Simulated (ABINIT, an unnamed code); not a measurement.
# Quasiparticle gap of P2Ru (Pnnm) in ABINIT, part 2 of 3

Aim: the G0W0 gap of P2Ru (Pnnm) on LDA, step by step.

ABINIT 10.8.3; LDA and many-body steps on it, plane waves. Known limits of the many-body steps: not at the basis limit; no spin polarisation; d states lean on the start; no spin-orbit coupling; coarse k mesh.

So far. Step 2 (Ground state): The gap is indirect, with the least direct gap 0.49 eV higher.

**3. Bands along the symmetry lines**

Level of this step: DFT, LDA, plane waves, norm-conserving pseudopotentials (ABINIT).

Levels along a band path, at the cheap level, show where the edges lie and whether the meshes to come will hold them.

File run.abi:

```
acell 3*1.0 Angstrom
rprim 
  5.116900000000 0.000000000000 0.000000000000
  0.000000000000 5.891500000000 0.000000000000
  0.000000000000 0.000000000000 2.870900000000
ntypat 2
znucl 15 44
natom 6
typat 1 1 1 1 2 2
xred 
  0.161700000000 0.372700000000 0.000000000000
  0.838300000000 0.627300000000 0.000000000000
  0.661700000000 0.127300000000 0.500000000000
  0.338300000000 0.872700000000 0.500000000000
  0.000000000000 0.000000000000 0.000000000000
  0.500000000000 0.500000000000 0.500000000000
pp_dirpath "pseudos"
pseudos "P.upf, Ru.upf"
ecut 40
iscf -2
irdden 1
kptopt 0
nkpt 100
kpt 
  0.00000000 0.00000000 0.00000000
  0.06250000 0.00000000 0.00000000
  0.12500000 0.00000000 0.00000000
  0.18750000 0.00000000 0.00000000
  0.25000000 0.00000000 0.00000000
  0.31250000 0.00000000 0.00000000
  0.37500000 0.00000000 0.00000000
  0.43750000 0.00000000 0.00000000
  0.50000000 0.00000000 0.00000000
  0.50000000 0.06250000 0.00000000
  0.50000000 0.12500000 0.00000000
  0.50000000 0.18750000 0.00000000
  0.50000000 0.25000000 0.00000000
  0.50000000 0.31250000 0.00000000
  0.50000000 0.37500000 0.00000000
  0.50000000 0.43750000 0.00000000
  0.50000000 0.50000000 0.00000000
  0.43750000 0.50000000 0.00000000
  0.37500000 0.50000000 0.00000000
  0.31250000 0.50000000 0.00000000
  0.25000000 0.50000000 0.00000000
  0.18750000 0.50000000 0.00000000
  0.12500000 0.50000000 0.00000000
  0.06250000 0.50000000 0.00000000
  0.00000000 0.50000000 0.00000000
  0.00000000 0.43750000 0.00000000
  0.00000000 0.37500000 0.00000000
  0.00000000 0.31250000 0.00000000
  0.00000000 0.25000000 0.00000000
  0.00000000 0.18750000 0.00000000
  0.00000000 0.12500000 0.00000000
  0.00000000 0.06250000 0.00000000
  0.00000000 0.00000000 0.00000000
  0.00000000 0.00000000 0.06250000
  0.00000000 0.00000000 0.12500000
  0.00000000 0.00000000 0.18750000
  0.00000000 0.00000000 0.25000000
  0.00000000 0.00000000 0.31250000
  0.00000000 0.00000000 0.37500000
  0.00000000 0.00000000 0.43750000
  0.00000000 0.00000000 0.50000000
  0.06250000 0.00000000 0.50000000
  0.12500000 0.00000000 0.50000000
  0.18750000 0.00000000 0.50000000
  0.25000000 0.00000000 0.50000000
  0.31250000 0.00000000 0.50000000
  0.37500000 0.00000000 0.50000000
  0.43750000 0.00000000 0.50000000
  0.50000000 0.00000000 0.50000000
  0.50000000 0.06250000 0.50000000
  0.50000000 0.12500000 0.50000000
  0.50000000 0.18750000 0.50000000
  0.50000000 0.25000000 0.50000000
  0.50000000 0.31250000 0.50000000
  0.50000000 0.37500000 0.50000000
  0.50000000 0.43750000 0.50000000
  0.50000000 0.50000000 0.50000000
  0.43750000 0.50000000 0.50000000
  0.37500000 0.50000000 0.50000000
  0.31250000 0.50000000 0.50000000
  0.25000000 0.50000000 0.50000000
  0.18750000 0.50000000 0.50000000
  0.12500000 0.50000000 0.50000000
  0.06250000 0.50000000 0.50000000
  0.00000000 0.50000000 0.50000000
  0.00000000 0.43750000 0.50000000
  0.00000000 0.37500000 0.50000000
  0.00000000 0.31250000 0.50000000
  0.00000000 0.25000000 0.50000000
  0.00000000 0.18750000 0.50000000
  0.00000000 0.12500000 0.50000000
  0.00000000 0.06250000 0.50000000
  0.00000000 0.00000000 0.50000000
  0.50000000 0.00000000 0.00000000
  0.50000000 0.00000000 0.06250000
  0.50000000 0.00000000 0.12500000
  0.50000000 0.00000000 0.18750000
  0.50000000 0.00000000 0.25000000
  0.50000000 0.00000000 0.31250000
  0.50000000 0.00000000 0.37500000
  0.50000000 0.00000000 0.43750000
  0.50000000 0.00000000 0.50000000
  0.00000000 0.50000000 0.00000000
  0.00000000 0.50000000 0.06250000
  0.00000000 0.50000000 0.12500000
  0.00000000 0.50000000 0.18750000
  0.00000000 0.50000000 0.25000000
  0.00000000 0.50000000 0.31250000
  0.00000000 0.50000000 0.37500000
  0.00000000 0.50000000 0.43750000
  0.00000000 0.50000000 0.50000000
  0.50000000 0.50000000 0.00000000
  0.50000000 0.50000000 0.06250000
  0.50000000 0.50000000 0.12500000
  0.50000000 0.50000000 0.18750000
  0.50000000 0.50000000 0.25000000
  0.50000000 0.50000000 0.31250000
  0.50000000 0.50000000 0.37500000
  0.50000000 0.50000000 0.43750000
  0.50000000 0.50000000 0.50000000
istwfk *1
nband 33
nbdbuf 2
tolwfr 1e-08
nstep 40
prtwf 0
prtvol 0
indata_prefix "in"
outdata_prefix "out"
tmpdata_prefix "tmp"
```

Started as:

```console
> OMP_NUM_THREADS=1 mpirun -n 16 abinit run.abi > log
```

Numbers of over 12 decimals in the logs are rounded to 6 here.

Log:

```text
.Version 10.8.3 of ABINIT. v10.8.2 released Aug 2026.

 Symmetries : space group Pn n m (# 58); Bravais oP (primitive ortho.)
[... echo of the input left out ...]
== DATASET  1 ==================================================================
-   mpi_nproc: 16, omp_nthreads: 1 (-1 if OMP is not activated)

--- !DatasetInfo
iteration_state: {dtset: 1, }
dimensions: {natom: 6, nkpt: 100, mband: 33, nsppol: 1, nspinor: 1, nspden: 1, mpw: 7104, }
cutoff_energies: {ecut:  40.0, pawecutdg:  -1.0, }
electrons: {nelect:   5.20000000E+01, charge:   0.00000000E+00, occopt:   1.00000000E+00, tsmear:   1.00000000E-02, }

 Real(R)+Recip(G) space primitive vectors, cartesian coordinates (Bohr,Bohr^-1):
 R(1)=  9.6695396  0.0000000  0.0000000  G(1)=  0.1034175  0.0000000  0.0000000
 R(2)=  0.0000000 11.1333215  0.0000000  G(2)=  0.0000000  0.0898205  0.0000000
 R(3)=  0.0000000  0.0000000  5.4252147  G(3)=  0.0000000  0.0000000  0.1843245
 Unit cell volume ucvol=  5.8404657E+02 bohr^3
 Angles (23,13,12)=  9.00000000E+01  9.00000000E+01  9.00000000E+01 degrees

 getcut: wavevector=  0.0000  0.0000  0.0000  ngfft=  60  64  32
         ecut(hartree)=     40.000   => boxcut(ratio)=   2.01911

--- Pseudopotential description ------------------------------------------------
- P Generated using ONCVPSP code by D. R. Hamann
- 15.00000   5.00000  180309                  znucl, zion, pspdat
12 -1012 2 -1 1298                            pspcod,pspxc,lmax,lloc,mmax
     nproj     2     2     2
  pspatm : epsatm=    7.03163270
         --- l  ekb(1:nproj) -->
             0    6.795192    1.078292
             1    3.452929    0.907117
             2   -3.024864   -0.802189
 pspatm: atomic psp has been read  and splines computed

- Ru Generated using ONCVPSP code by D. R. Hamann
- 44.00000  16.00000  180309                  znucl, zion, pspdat
12 -1012 2 -1 1548                            pspcod,pspxc,lmax,lloc,mmax
     nproj     2     2     2
  pspatm : epsatm=   20.30498890
         --- l  ekb(1:nproj) -->
[...]
pspatm: atomic psp has been read  and splines computed

--------------------------------------------------------------------------------

================================================================================
 prteigrs : about to open file out_EIG
 Non-SCF case, kpt    1 (  0.00000  0.00000  0.00000), residuals and eigenvalues=
  6.60E-09  4.13E-09  2.48E-09  3.40E-09  2.85E-09  5.12E-09  7.50E-09  3.22E-09
  2.61E-09  2.43E-09  2.78E-09  6.89E-09  8.22E-09  4.23E-09  5.06E-09  3.76E-09
  4.66E-09  4.73E-09  5.26E-09  8.21E-09  7.79E-09  6.46E-09  7.73E-09  7.27E-09
[...]
1.32E-04
 -2.2666E+00 -2.2666E+00 -1.1726E+00 -1.1724E+00 -1.1667E+00 -1.1667E+00
 -1.1609E+00 -1.1607E+00 -1.2940E-01 -5.9826E-02  2.9189E-02  5.0547E-02
  1.4242E-01  1.8296E-01  2.0205E-01  2.3405E-01  2.4857E-01  2.7797E-01
[...]
Non-SCF case, kpt  100 (  0.50000  0.50000  0.50000), residuals and eigenvalues=
[...]
2.5479E-01  2.5479E-01  3.1196E-01  3.1196E-01  3.2962E-01  3.2962E-01
  3.7525E-01  3.7525E-01  4.4271E-01  4.4271E-01  4.8544E-01  4.8544E-01
[...]
--- !ResultsGS
iteration_state: {dtset: 1, }
comment   : Summary of ground state results
lattice_vectors:
- [  9.6695396,   0.0000000,   0.0000000, ]
- [  0.0000000,  11.1333215,   0.0000000, ]
- [  0.0000000,   0.0000000,   5.4252147, ]
lattice_lengths: [   9.66954,   11.13332,    5.42521, ]
lattice_angles: [ 90.000,  90.000,  90.000, ] # degrees, (23, 13, 12)
lattice_volume:   5.8404657E+02
convergence: {deltae:  0.000E+00, res2:  0.000E+00, residm:  9.994E-09, diffor:  0.000E+00, }
etotal    :  -2.30240531E+02
entropy   :   0.00000000E+00
fermie    :   3.85960023E-01
cartesian_stress_tensor: null
pressure_GPa: null
xred      :
- [  1.6170E-01,   3.7270E-01,   0.0000E+00,  P]
- [  8.3830E-01,   6.2730E-01,   0.0000E+00,  P]
- [  6.6170E-01,   1.2730E-01,   5.0000E-01,  P]
- [  3.3830E-01,   8.7270E-01,   5.0000E-01,  P]
- [  0.0000E+00,   0.0000E+00,   0.0000E+00, Ru]
- [  5.0000E-01,   5.0000E-01,   5.0000E-01, Ru]
cartesian_forces: null
force_length_stats: {min: null, max: null, mean: null, }

 Integrated electronic density in atomic spheres:
 ------------------------------------------------
 Atom  Sphere_radius  Integrated_density
[...]
================================================================================

 ----iterations are completed or convergence reached----

 Mean square residual over all n,k,spin=   53.743E-10; max=  99.937E-10
 reduced coordinates (array xred) for    6 atoms
[...]
0.000000000000      0.000000000000      0.000000000000
       0.500000000000      0.500000000000      0.500000000000

 cartesian coordinates (angstrom) at end:
    1      0.827403     2.195762     0.000000
    2      4.289497     3.695738     0.000000
    3      3.385853     0.749988     1.435450
    4      1.731047     5.141512     1.435450
    5      0.000000     0.000000     0.000000
    6      2.558450     2.945750     1.435450
 length scales=  1.889726125908  1.889726125908  1.889726125908 bohr
              =  1.000000000000  1.000000000000  1.000000000000 angstroms
 prteigrs : about to open file out_EIG
 Eigenvalues (hartree) for nkpt= 100  k points:
 kpt#   1, nband= 33, wtk=  1.00000, kpt=  0.0000  0.0000  0.0000 (reduced coord)
[...]
kpt#   2, nband= 33, wtk=  1.00000, kpt=  0.0625  0.0000  0.0000 (reduced coord)
[...]
kpt#   3, nband= 33, wtk=  1.00000, kpt=  0.1250  0.0000  0.0000 (reduced coord)
[...]
kpt#  99, nband= 33, wtk=  1.00000, kpt=  0.5000  0.5000  0.4375 (reduced coord)
[...]
0.57530
 kpt# 100, nband= 33, wtk=  1.00000, kpt=  0.5000  0.5000  0.5000 (reduced coord)
[...]
0.23497    0.23497    0.25479    0.25479    0.31196    0.31196    0.32962    0.32962
   0.37525    0.37525    0.44271    0.44271    0.48544    0.48544    0.56193    0.56262
   0.58082

== END DATASET(S) ==============================================================
================================================================================

 -outvars: echo values of variables after computation  --------
            nband          33
             nkpt         100
          spgroup          58
 [... the other variables as echoed above ...]

 Calculation completed.
```

Numbers from this step:

| Property | Result |
| --- | --- |
| gap | 0.4607 eV |
| k of the valence top | 0, 0.5, 0.5 |
| k of the conduction bottom | 0, 0, 0.25 |
| least direct gap | 1.239 eV |

The gap is 0.461 eV, as in the run before at this level.

The electronic bands at the labelled points (eV, zero at the top of the highest filled band):

```
    point  band 23  band 24  band 25  band 26  band 27  band 28  band 29  band 30
        Γ    -1.21    -0.83    -0.53    -0.27     1.57     3.08     3.45     3.96
        X    -1.05    -1.05    -0.51    -0.51     3.81     3.81     3.86     3.86
        S    -0.50    -0.50    -0.40    -0.40     2.62     2.62     4.11     4.11
        Y    -0.62    -0.62    -0.62    -0.62     2.77     2.77     3.07     3.07
        Γ    -1.21    -0.83    -0.53    -0.27     1.57     3.08     3.45     3.96
        Z    -1.08    -1.08    -0.90    -0.90     1.16     1.16     3.03     3.03
        U    -2.07    -2.07    -1.24    -1.24     2.04     2.04     3.32     3.32
        R    -1.53    -1.53    -0.29    -0.29     1.54     1.54     2.71     2.71
        T    -1.95    -1.95     0.00     0.00     1.34     1.34     1.92     1.92
        Z    -1.08    -1.08    -0.90    -0.90     1.16     1.16     3.03     3.03
jump to X    -1.05    -1.05    -0.51    -0.51     3.81     3.81     3.86     3.86
        U    -2.07    -2.07    -1.24    -1.24     2.04     2.04     3.32     3.32
jump to Y    -0.62    -0.62    -0.62    -0.62     2.77     2.77     3.07     3.07
        T    -1.95    -1.95     0.00     0.00     1.34     1.34     1.92     1.92
jump to S    -0.50    -0.50    -0.40    -0.40     2.62     2.62     4.11     4.11
        R    -1.53    -1.53    -0.29    -0.29     1.54     1.54     2.71     2.71
```

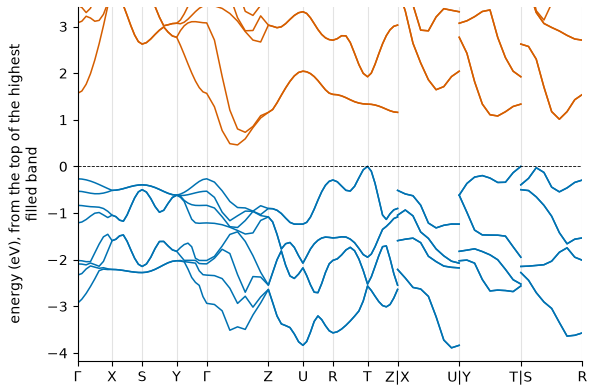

Electronic bands along the path; lines of filled and empty bands in two colours.

**4. Empty states on the mesh, 4×2×4 mesh, 447 bands**

The sums over transitions need many empty states on a uniform mesh; this step solves for them.

File run.abi:

```
acell 3*1.0 Angstrom
rprim 
  5.116900000000 0.000000000000 0.000000000000
  0.000000000000 5.891500000000 0.000000000000
  0.000000000000 0.000000000000 2.870900000000
ntypat 2
znucl 15 44
natom 6
typat 1 1 1 1 2 2
xred 
  0.161700000000 0.372700000000 0.000000000000
  0.838300000000 0.627300000000 0.000000000000
  0.661700000000 0.127300000000 0.500000000000
  0.338300000000 0.872700000000 0.500000000000
  0.000000000000 0.000000000000 0.000000000000
  0.500000000000 0.500000000000 0.500000000000
pp_dirpath "pseudos"
pseudos "P.upf, Ru.upf"
ecut 40
ngkpt 4 2 4
nshiftk 1
shiftk 0 0 0
kptopt 1
chksymbreak 0
iscf -2
irdden 1
istwfk *1
nband 447
nbdbuf 40
tolwfr 1e-09
nstep 60
prtvol 0
indata_prefix "in"
outdata_prefix "out"
tmpdata_prefix "tmp"
```

Log:

```text
.Version 10.8.3 of ABINIT. v10.8.2 released Aug 2026.

 Symmetries : space group Pn n m (# 58); Bravais oP (primitive ortho.)
[... echo of the input left out ...]
== DATASET  1 ==================================================================
-   mpi_nproc: 16, omp_nthreads: 1 (-1 if OMP is not activated)
-    --> not optimal distribution: autoparal keyword recommended in input file <--

--- !DatasetInfo
iteration_state: {dtset: 1, }
dimensions: {natom: 6, nkpt: 18, mband: 447, nsppol: 1, nspinor: 1, nspden: 1, mpw: 7104, }
cutoff_energies: {ecut:  40.0, pawecutdg:  -1.0, }
electrons: {nelect:   5.20000000E+01, charge:   0.00000000E+00, occopt:   1.00000000E+00, tsmear:   1.00000000E-02, }

 Real(R)+Recip(G) space primitive vectors, cartesian coordinates (Bohr,Bohr^-1):
 R(1)=  9.6695396  0.0000000  0.0000000  G(1)=  0.1034175  0.0000000  0.0000000
 R(2)=  0.0000000 11.1333215  0.0000000  G(2)=  0.0000000  0.0898205  0.0000000
 R(3)=  0.0000000  0.0000000  5.4252147  G(3)=  0.0000000  0.0000000  0.1843245
 Unit cell volume ucvol=  5.8404657E+02 bohr^3
 Angles (23,13,12)=  9.00000000E+01  9.00000000E+01  9.00000000E+01 degrees

 getcut: wavevector=  0.0000  0.0000  0.0000  ngfft=  60  64  32
         ecut(hartree)=     40.000   => boxcut(ratio)=   2.01911

--- Pseudopotential description ------------------------------------------------
- P Generated using ONCVPSP code by D. R. Hamann
- 15.00000   5.00000  180309                  znucl, zion, pspdat
12 -1012 2 -1 1298                            pspcod,pspxc,lmax,lloc,mmax
     nproj     2     2     2
  pspatm : epsatm=    7.03163270
         --- l  ekb(1:nproj) -->
             0    6.795192    1.078292
             1    3.452929    0.907117
             2   -3.024864   -0.802189
 pspatm: atomic psp has been read  and splines computed

- Ru Generated using ONCVPSP code by D. R. Hamann
- 44.00000  16.00000  180309                  znucl, zion, pspdat
12 -1012 2 -1 1548                            pspcod,pspxc,lmax,lloc,mmax
     nproj     2     2     2
  pspatm : epsatm=   20.30498890
         --- l  ekb(1:nproj) -->
[...]
pspatm: atomic psp has been read  and splines computed

--------------------------------------------------------------------------------

================================================================================
 prteigrs : about to open file out_EIG
 Non-SCF case, kpt    1 (  0.00000  0.00000  0.00000), residuals and eigenvalues=
  5.83E-11  6.63E-11  4.63E-10  7.62E-10  5.68E-10  3.68E-10  6.38E-10  6.00E-10
  4.50E-11  5.05E-11  4.28E-11  7.99E-11  1.38E-10  9.77E-11  9.20E-11  4.83E-11
  8.49E-11  5.31E-11  1.42E-10  1.28E-10  1.49E-10  1.67E-10  1.77E-10  1.43E-10
[...]
4.75E-05  1.43E-04  3.17E-04  2.07E-04  6.24E-04  3.29E-04  3.95E-03
 -2.2666E+00 -2.2666E+00 -1.1726E+00 -1.1724E+00 -1.1667E+00 -1.1667E+00
 -1.1609E+00 -1.1607E+00 -1.2940E-01 -5.9826E-02  2.9189E-02  5.0547E-02
  1.4242E-01  1.8296E-01  2.0205E-01  2.3405E-01  2.4857E-01  2.7797E-01
[...]
5.8406E+00  5.8453E+00  5.8572E+00  5.8676E+00  5.8787E+00  5.8833E+00
  5.8842E+00  5.8866E+00  5.8902E+00  5.9227E+00  5.9242E+00  5.9263E+00
[...]
prteigrs : prtvol=0 or 1, do not print more k-points.

--- !ResultsGS
iteration_state: {dtset: 1, }
comment   : Summary of ground state results
lattice_vectors:
- [  9.6695396,   0.0000000,   0.0000000, ]
- [  0.0000000,  11.1333215,   0.0000000, ]
- [  0.0000000,   0.0000000,   5.4252147, ]
lattice_lengths: [   9.66954,   11.13332,    5.42521, ]
lattice_angles: [ 90.000,  90.000,  90.000, ] # degrees, (23, 13, 12)
lattice_volume:   5.8404657E+02
convergence: {deltae:  0.000E+00, res2:  0.000E+00, residm:  9.968E-10, diffor:  0.000E+00, }
etotal    :  -2.30240531E+02
entropy   :   0.00000000E+00
fermie    :   3.85960023E-01
cartesian_stress_tensor: null
pressure_GPa: null
xred      :
- [  1.6170E-01,   3.7270E-01,   0.0000E+00,  P]
- [  8.3830E-01,   6.2730E-01,   0.0000E+00,  P]
- [  6.6170E-01,   1.2730E-01,   5.0000E-01,  P]
- [  3.3830E-01,   8.7270E-01,   5.0000E-01,  P]
- [  0.0000E+00,   0.0000E+00,   0.0000E+00, Ru]
- [  5.0000E-01,   5.0000E-01,   5.0000E-01, Ru]
cartesian_forces: null
force_length_stats: {min: null, max: null, mean: null, }

 Integrated electronic density in atomic spheres:
 ------------------------------------------------
 Atom  Sphere_radius  Integrated_density
[...]
================================================================================

 ----iterations are completed or convergence reached----

 Mean square residual over all n,k,spin=   32.151E-11; max=  99.682E-11
 reduced coordinates (array xred) for    6 atoms
[...]
0.000000000000      0.000000000000      0.000000000000
       0.500000000000      0.500000000000      0.500000000000

 cartesian coordinates (angstrom) at end:
    1      0.827403     2.195762     0.000000
    2      4.289497     3.695738     0.000000
    3      3.385853     0.749988     1.435450
    4      1.731047     5.141512     1.435450
    5      0.000000     0.000000     0.000000
    6      2.558450     2.945750     1.435450
 length scales=  1.889726125908  1.889726125908  1.889726125908 bohr
              =  1.000000000000  1.000000000000  1.000000000000 angstroms
 prteigrs : about to open file out_EIG
 Eigenvalues (hartree) for nkpt=  18  k points:
 kpt#   1, nband=447, wtk=  0.03125, kpt=  0.0000  0.0000  0.0000 (reduced coord)
[...]
5.79848    5.80156    5.80304    5.80482    5.82078    5.82485    5.83085    5.83151
   5.84063    5.84535    5.85720    5.86755    5.87869    5.88330    5.88421    5.88658
   5.89022    5.92273    5.92417    5.92632    5.92934    5.94131    5.97159
 prteigrs : prtvol=0 or 1, do not print more k-points.

== END DATASET(S) ==============================================================
================================================================================

 -outvars: echo values of variables after computation  --------
            nband         447
             nkpt          18
          spgroup          58
 [... the other variables as echoed above ...]

 Calculation completed.
```

Numbers from this step:

- gap: 0.4607 eV
- k of the valence top: 0, 0.5, 0.5
- k of the conduction bottom: 0, 0, 0.25
- least direct gap: 1.336 eV
- k points computed: 18
- lowest point of the top converged band, above the valence top: 138.2085 eV

On this mesh the gap is 0.461 eV.

[end of part 2 of 3]

[Paths, hosts, dates, memory and timing lines, banners, echoed tables and standing remarks are left out of the program output.]

[Logs are printed without paths, hosts, clocks, repeated set-up lines and the standing remarks that a program may print on its own settings, such as how far it seeks lower states.]

[Runs of the session that timed out or met a known fault of the program may be left out.]

[Hosts, paths, dates, database ids (printed as entryN), source tags and the programs' standing remarks are cut or masked in the printed files.]

[G0W0 gaps are taken among the corrected bands and points alone; a level outside them can change the order at an edge.]

[Where the unnamed code stands beside ABINIT at settings called matched, ABINIT's density can come from a denser mesh and the files from another edition; pairs whose starting gaps differed by over 0.03 eV were left out, so agreement reads better than it is.]
